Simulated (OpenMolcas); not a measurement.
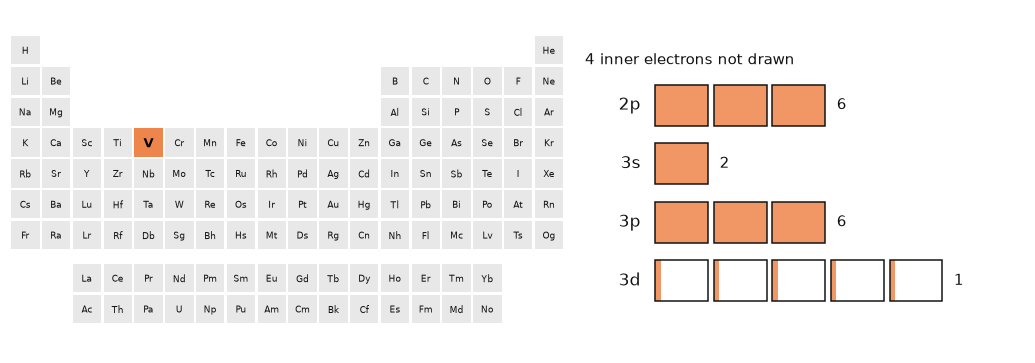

**Figure 1.** Left, the place of vanadium in the periodic table; right, the outer shells of the leading configuration of the lowest level: a box for each of the 2l + 1 orbitals, shaded by the share of the shell that is filled, with the electron count at the right.

## Run report: V⁴⁺, multiconfigurational calculation

- system: V⁴⁺, among 6 point charges of −2.2 e at 1.89 Å, tetragonal octahedron (D4h), axial distortion 1.12, whose field is part of the energies.
- method: state-averaged CASSCF, active space 1 electron in the shell 3d, basis ANO-RCC-VDZP, DKH2 scalar Hamiltonian, spin-orbit coupling by RASSI with atomic mean-field integrals (OpenMolcas)

**Input file**
```
&GATEWAY
Coord
1

V 0.0 0.0 0.0
Basis=ANO-RCC-VDZP
Group=XYZ
NoMove
AngMom=0.0 0.0 0.0
AMFI
XField
3 Angstrom 0
1.890000 0.000000 0.000000 -2.200000
0.000000 1.890000 0.000000 -2.200000
0.000000 0.000000 2.116800 -2.200000
&SEWARD
&RASSCF
FileOrb=start.orb
Symmetry=1
Spin=2
nActEl=1 0 0
Inactive=3 6
Ras2=5 0
CIRoot=5 5 1
SDav=5
CIMx=300
Iter=120 100
PrWF=0.3
OrbListing=Nothing
MaxOrb=0
>>> COPY $Project.JobIph JOB001
&RASSI
NrOfJobIphs=1 5
1 2 3 4 5
IphNames
JOB001
EJob
SpinOrbit
DIPRint=1.0
SOCoupling=1000.0
Subsets=2
Property=9
'ANGMOM' 1 'ANGMOM' 2 'ANGMOM' 3 'MLTPL  1' 1 'MLTPL  1' 2 'MLTPL  1' 3
'AMFI' 1 'AMFI' 2 'AMFI' 3
SOProperty=3
'ANGMOM' 1 'ANGMOM' 2 'ANGMOM' 3
```

The file start.orb holds starting orbitals from an earlier step. A driver script formed the levels outside the program, from RASSI's spin-orbit matrix and the active-space energies, averaged over the components of each term or state.

Hardware: 1 CPU thread, shared host.

Command:
```bash
OMP_NUM_THREADS=1 MOLCAS_MEM=1689 MOLCAS_PROJECT=a pymolcas a.inp > a.log  # once for each step of the input, in one work folder
```

**The program's output (extracts)**
```
--- SEWARD ---
Basis set label: V.ANO-RCC...5S4P2D1F.

      Electronic valence basis set:
      ------------------
      Associated Effective Charge  23.000000 au
      Associated Actual Charge     23.000000 au
      Nuclear Model: Point charge

      Shell  nPrim  nBasis  Cartesian Spherical Contaminant
         s      21       5        X
         p      15       4        X
         d      10       2                 X
         f       6       1                 X
                  Relativistic Douglas-Kroll-Hess integrals:
                    - DKH order of Hamiltonian: 2
                    - DKH order of Properties : 0
                  Atomic mean-field integrals
--- RASSCF ---
Wave function specifications:
      -----------------------------

      Number of closed shell electrons          18
      Number of electrons in active shells       1
      Max number of holes in RAS1 space          0
      Max nr of electrons in RAS3 space          0
      Number of inactive orbitals                9
      Number of active orbitals                  5
      Number of secondary orbitals              20
      Spin quantum number                      0.5
      State symmetry                             1
Orbital specifications:
      -----------------------

      Symmetry species                           1   2
                                                ag  au
      Frozen orbitals                            0   0
      Inactive orbitals                          3   6
      Active orbitals                            5   0
      RAS1 orbitals                              0   0
      RAS2 orbitals                              5   0
      RAS3 orbitals                              0   0
      Secondary orbitals                         7  13
      Deleted orbitals                           0   0
      Number of basis functions                 15  19
      Number of CSFs                             5
      Number of root(s) required                 5
      Iter CI   SX   CI       RASSCF       Energy    max ROT     max BLB   max BLB  Level Ln srch  Step   QN
          iter iter root      energy       change     param      element    value   shift minimum  type update
 Nr of preliminary CI iterations:   1
        1   1    7    0  -958.67561963    0.00E+00  -2.54E-01*   5  11 2 -5.39E-01*  0.68   0.00    SX    NO
        2   1    7    0  -958.93464164   -2.59E-01* -6.60E-02    5   8 2  4.87E-02*  0.79   0.00    SX    NO
        3   1    6    0  -958.94390165   -9.26E-03*  1.91E-02    6  12 2  1.51E-02*  0.81   0.00    SX    NO
        4   1    6    0  -958.94470040   -7.99E-04* -6.44E-03    6  12 2  6.05E-03*  0.82   0.00    SX    NO
        5   1    6    0  -958.94478495   -8.45E-05* -3.16E-03    6  12 2  2.07E-03*  0.82   1.50    LS   YES
        6   1    6    0  -958.94479541   -1.05E-05*  2.12E-03    6   9 2 -2.59E-04*  0.82   1.01    QN   YES
        7   1    5    0  -958.94479616   -7.47E-07*  3.16E-03    6  10 1  1.18E-04*  0.82   2.50    LS   YES
        8   1    5    0  -958.94479658   -4.22E-07*  8.71E-04    2  11 2 -2.83E-04*  0.82   1.01    QN   YES
        9   1    5    0  -958.94479671   -1.29E-07*  5.47E-04    6   9 2  8.43E-05   0.82   1.63    LS   YES
       10   1    5    0  -958.94479673   -2.27E-08*  4.58E-05    3  12 2  6.41E-05   0.82   1.00    QN   YES
       11   1    4    0  -958.94479674   -3.45E-09  -1.03E-05    3  12 2  1.28E-05   0.82   1.21    QN   YES
      Convergence after 11 iterations
       12   1    4    0  -958.94479674   -1.35E-10  -1.03E-05    6   9 2  1.04E-06   0.82   1.21    QN   YES
      Natural orbitals and occupation numbers for root  1
      sym 1:   0.000000   1.000000  -0.000000  -0.000000   0.000000
      Natural orbitals and occupation numbers for root  2
      sym 1:   0.000000  -0.000000   0.000000   1.000000   0.000000
      Natural orbitals and occupation numbers for root  3
      sym 1:   1.000000   0.000000   0.000000   0.000000   0.000000
::    RASSCF root number  1 Total energy:   -958.95775870
::    RASSCF root number  2 Total energy:   -958.95775870
::    RASSCF root number  3 Total energy:   -958.94527957
::    RASSCF root number  4 Total energy:   -958.94330229
::    RASSCF root number  5 Total energy:   -958.91988443
--- RASSI ---
SPIN-FREE ENERGIES:
  (Shifted by EMIN (a.u.) =       -958.9577586975)

 SF State       Relative EMIN(au)   Rel lowest level(eV)    D:o, cm**(-1)      L_eff

     1             0.0000000000        0.0000000000              0.0000         2.0
     2             0.0000000000        0.0000000000              0.0000         2.0
     3             0.0124791297        0.3395744185           2738.8524         2.0
     4             0.0144564051        0.3933788232           3172.8142         2.0
     5             0.0378742721        1.0306114466           8312.4419         2.0
     Dipole printing threshold changed to   1.00000000E+00
Eigenvalues of complex Hamiltonian:
   -----------------------------------
  (Shifted by EMIN (a.u.) =       -958.9577586975)

 SO State       Relative EMIN(au)   Rel lowest level(eV)    D:o, cm**(-1)     J-value

     1            -0.0006534778        0.0000000000              0.0000         1.8
     2            -0.0006534778        0.0000000000              0.0000         1.8
     3             0.0004691474        0.0305481880            246.3878         1.8
     4             0.0004691474        0.0305481880            246.3878         1.8
     5             0.0124842981        0.3574970934           2883.4085         1.2
     6             0.0124842981        0.3574970934           2883.4085         1.2
     7             0.0145732869        0.4143413739           3341.8886         2.2
     8             0.0145732869        0.4143413739           3341.8886         2.2
     9             0.0379365523        1.0500882120           8469.5326         1.2
    10             0.0379365523        1.0500882120           8469.5326         1.2
Weights of the five most important spin-orbit-free states for each spin-orbit state.

 SO State  Total energy (au)           Spin-free states, spin, and weights
 -------------------------------------------------------------------------------------------------------
    1        -0.000653       2 0.5  0.4962    1 0.5  0.4962    4 0.5  0.0077    5 0.5  0.0000    3 0.5  0.0000
    2        -0.000653       2 0.5  0.4962    1 0.5  0.4962    4 0.5  0.0077    5 0.5  0.0000    3 0.5  0.0000
    3         0.000469       2 0.5  0.4976    1 0.5  0.4976    3 0.5  0.0043    5 0.5  0.0005    4 0.5  0.0000
    4         0.000469       2 0.5  0.4976    1 0.5  0.4976    3 0.5  0.0043    5 0.5  0.0005    4 0.5  0.0000
    5         0.012484       3 0.5  0.9939    2 0.5  0.0022    1 0.5  0.0022    5 0.5  0.0017    4 0.5  0.0000
    6         0.012484       3 0.5  0.9939    2 0.5  0.0022    1 0.5  0.0022    5 0.5  0.0017    4 0.5  0.0000
    7         0.014573       4 0.5  0.9923    2 0.5  0.0038    1 0.5  0.0038    5 0.5  0.0000    3 0.5  0.0000
    8         0.014573       4 0.5  0.9923    2 0.5  0.0038    1 0.5  0.0038    5 0.5  0.0000    3 0.5  0.0000
    9         0.037937       5 0.5  0.9978    3 0.5  0.0018    2 0.5  0.0002    1 0.5  0.0002    4 0.5  0.0000
   10         0.037937       5 0.5  0.9978    3 0.5  0.0018    2 0.5  0.0002    1 0.5  0.0002    4 0.5  0.0000
 -------------------------------------------------------------------------------------------------------
```

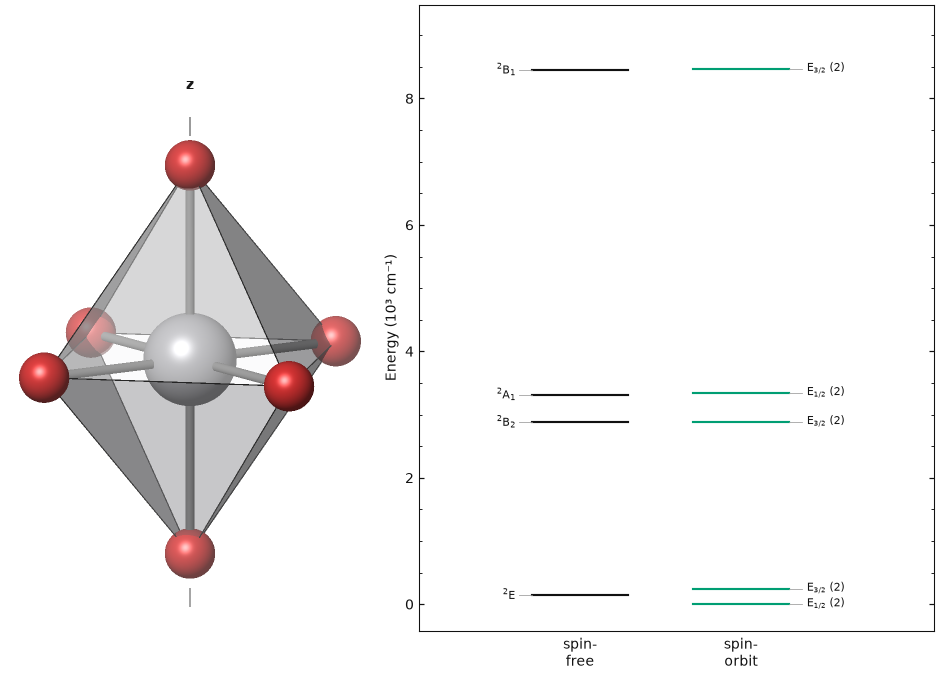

**Figure 2.** V⁴⁺ (3d) among 6 point charges of −2.2 e at 1.89 Å, arranged as: tetragonal octahedron (D4h), axial distortion 1.12, with its levels. Labels give the representation in O, Td, D4 or D3 as the site allows (double group for half-integer spin) where it could be assigned and, in brackets, the degeneracy; spin-free states, where drawn, share the zero of the spin-orbit levels. The ground level is E₁/₂, a Kramers doublet, 100 % from states of spin multiplicity 2. Its principal g values are 0.01, 0.41 and 0.41, easy-plane. The next level lies at 246 cm⁻¹ (E₃/₂). The lowest spin-free state is ²E, from the free-ion D term; of the same spin there follow at 2,740 cm⁻¹ (²B₂), 3,170 cm⁻¹ (²A₁) and 8,310 cm⁻¹ (²B₁) above it.

**Results in brief**

| quantity | value |
| --- | --- |
| outcome | converged |
| energy of the lowest spin-free term | −958.95776 hartree |
| energy of the lowest spin-orbit level | −958.95841 hartree |
| largest spread among components of a term | 0.0 cm⁻¹ |
| wall time | 1.7 s |

**Notes**

Caveats: point charges lack covalency, field too small at true ligand charges.
